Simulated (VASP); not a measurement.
# CrPbO₃: crystal structure

CrPbO₃, cubic, space group Pm3̄m (No. 221), a = 3.770 Å. This is the relaxed structure, by LDA in VASP.

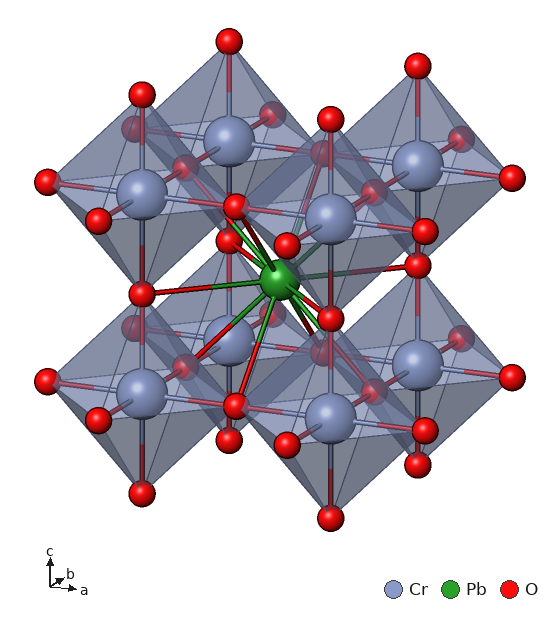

The Cr atoms sit inside the shaded polyhedra. Thin lines mark the conventional cell. Atoms beyond the cell are drawn where they complete the neighbours of those inside.

Each Cr has six O neighbours, 1.89 Å away, at the corners of a regular octahedron. Each Pb has twelve O neighbours, 2.67 Å away, at the corners of a regular cuboctahedron. The CrO₆ octahedra share corners with one another. The PbO₁₂ cuboctahedra share faces and corners with one another. Each O is bound to two Cr and four Pb. The bonds link all atoms into one three-dimensional net.

With 1 formula unit in a cell of 53.6 Å³ the density is 9.52 g/cm³.

The run (VASP, cell relaxation, LDA, spin-polarised, CrPbO3, 5 atoms, k-mesh 7×7×7, cutoff 560 eV) took 29 s on 8 MPI ranks of AMD EPYC 9R45 (Zen 5), shared host.
